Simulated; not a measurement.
**CaAl4O: what a guessed cell relaxes into**

Where does this trial cell of CaAl4O go when cell and atoms are let free?

Method: DFT PBE, scalar-relativistic, plane waves, PAW.

1 further run of the same task is left out (it didn't finish).

## Step 1: The structure to begin with

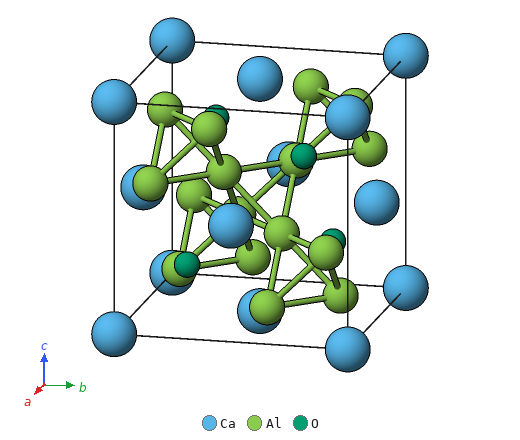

The starting structure, seen slightly off an axis (calcium blue, aluminium green, oxygen teal). Atoms on the faces are drawn again on the opposite ones. The cell drawn here is the conventional one.

Structure file:

```cif
data_structure
_symmetry_space_group_name_H-M 'P 1'
_symmetry_Int_Tables_number 1
_cell_length_a 5.0278
_cell_length_b 5.0278
_cell_length_c 5.0278
_cell_angle_alpha 60.000
_cell_angle_beta 60.000
_cell_angle_gamma 60.000
_cell_volume 89.87
loop_
_atom_site_label
_atom_site_type_symbol
_atom_site_fract_x
_atom_site_fract_y
_atom_site_fract_z
_atom_site_occupancy
Ca1 Ca 0.00000 0.00000 0.00000 1
Al1 Al 0.12753 0.62416 0.62416 1
Al2 Al 0.62416 0.62416 0.12753 1
Al3 Al 0.62416 0.62416 0.62416 1
Al4 Al 0.62416 0.12753 0.62416 1
O1 O 0.25000 0.25000 0.25000 1
```

A structure generator made this guess: species swapped into a database cell of TmCdNi4 (F-43m, No. 216), with Ca on the Tm sites, O on the Cd sites and Al on the Ni sites. The dimensions are guesses.

## Step 2: A first look at the guess

Input file input.yaml:

```yaml
crystal:
  lattice:
    - [0.0, 3.55517597, 3.55517597]
    - [3.55517597, 0.0, 3.55517597]
    - [3.55517597, 3.55517597, 0.0]
  atoms:
    - { symbol: Ca, position: [0.0, 0.0, 0.0] }
    - { symbol: Al, position: [0.12753469, 0.6241551, 0.6241551] }
    - { symbol: Al, position: [0.6241551, 0.6241551, 0.12753469] }
    - { symbol: Al, position: [0.6241551, 0.6241551, 0.6241551] }
    - { symbol: Al, position: [0.6241551, 0.12753469, 0.6241551] }
    - { symbol: O, position: [0.25, 0.25, 0.25] }
basis:
  ecutwfc: 420
kpoints:
  mp_grid: { grid: [4, 4, 4] }
hamiltonian:
  xc: pbe
scf:
  occupations: { method: gaussian, width: 0.1 }
  lower_state_search: "off"
output:
  forces: true
  stress: true
  eigenvalues: true
```

Run with:

```sh
dft run input.yaml --threads 1 --pin off --max-ram 2560MiB --backend cpu --events-out ev --progress --plain --runs-dir out
```

Log, cut to the lines that bear on the results:

```text
Warning: RAYON_NUM_THREADS=1 ignored (pool sized by the plan → 1); use --threads N
[...]
Pseudopotentials: kind: paw
Pseudopotential: Ca, paw, valence charge 10, recommended cutoff 420 eV (normal), Ca.paw
Pseudopotential: Al, paw, valence charge 3, recommended cutoff 420 eV (normal), Al.paw
Pseudopotential: O, paw, valence charge 6, recommended cutoff 420 eV (normal), O.paw
Functional definition: PBE
[...]
Crystal: 6 atoms, lattice volume = 89.870 Å³
Basis set: ecut = 420 eV, 1807 PW (Γ), exchange–correlation on 72×72×72 points (8 copies of the dense FFT grid, shifted against one another)
Bands: 20, of which v1, the nominal top of the filled ones, is band 14 counted from 1 (13 counted from 0)
Symmetry: 24 space group operations
[...]
  atom   1  Ca    -0.00000000     0.00000000    -0.00000000
  atom   2  Al     0.39636574    -0.39636574    -0.39636574
  atom   3  Al    -0.39636574    -0.39636574     0.39636574
  atom   4  Al     0.39636574     0.39636574     0.39636574
  atom   5  Al    -0.39636574     0.39636574    -0.39636574
  atom   6  O      0.00000000    -0.00000000    -0.00000000
[...]
--- Stress (GPa, compression-positive) ---
       24.139580       0.000000      -0.000000
        0.000000      24.139580       0.000000
       -0.000000       0.000000      24.139580
  P = ⅓ Tr σ = 24.1396 GPa (241.396 kbar)
--- Band table (eV; the first three rows and the last of 8) ---
  k-point 0: bands = ["-31.2708", "-12.4392", "-12.4392", "-12.4392", "-8.1446", "-1.1391", "4.1633", "4.9266", "4.9266", "4.9266", "7.1517", "7.1517", "7.1517", "8.1199", "8.1199", "8.1199", "8.2100", "8.2100", "11.4385", "14.6054"]
[...]
```

Run time: 4.2 s. Hardware: 1 thread of Intel Xeon at 2.50GHz (Skylake/Cascade Lake), shared host; peak memory 0.33 GiB.

Read-out: pressure 24.1 GPa, largest force 0.69 eV/Å, gap on this mesh none (metal). A cheap, loose relaxation comes first.

## Step 3: Spin check on a coarse mesh

Changes to input.yaml since step 2:

```diff
@@ -11,3 +11,3 @@
     - { symbol: Al, position: [0.6241551, 0.12753469, 0.6241551] }
-    - { symbol: O, position: [0.25, 0.25, 0.25] }
+    - { symbol: O, position: [0.25, 0.25, 0.25], spin: 1.0 }
 basis:
@@ -25 +25,4 @@
   eigenvalues: true
+  populations: true
+magnetization:
+  spin_polarized: true
```

Run with:

```sh
dft run input.yaml --threads 1 --pin off --max-ram 2560MiB --backend cpu --events-out ev --progress --plain --runs-dir out
```

Log, cut to the lines that bear on the results:

```text
[...]
SCF converged after 16 iterations
Magnetization: 0.2905 μB (14.1453 up, 13.8547 down)
Absolute magnetization: 0.2915 μB (∫|ρ↑−ρ↓|, with the PAW one-centre terms)
Spin contamination: 0.0006 ħ² per cell (⟨S²⟩ above its minimum at these occupations)
[...]
--- Löwdin populations: 6 sites ---
  site symbol       q [e]    m [muB]
     0     Ca      8.2044     0.0019
     1     Al      3.1010     0.0431
     2     Al      3.1010     0.0431
     3     Al      3.1010     0.0431
     4     Al      3.1010     0.0431
     5      O      6.7670     0.0937
  spilling = 0.022303 (of n_electrons = 28.000000)
```

It took 14 s on 1 thread of Intel Xeon at 2.50GHz (Skylake/Cascade Lake), shared host; peak memory 0.35 GiB.

By site:

```tsv
atom	moment in the atom's sphere (μB)	Löwdin electrons
Ca1	0.03	8.20
Al2	0.02	3.10
Al3	0.02	3.10
Al4	0.02	3.10
Al5	0.02	3.10
O6	0.09	6.77
```

The Löwdin counts miss 0.62 of the 28 electrons, which the atomic orbitals do not span, so they are no charges.

The same cell is solved with trial moments on O. The largest site moment that stays is 0.09 μB and the cell's total 0.29 μB. The workflow keeps spin only above 0.25 μB on a site, so the next run goes without spin.

(Continued in part 2 of 3.)
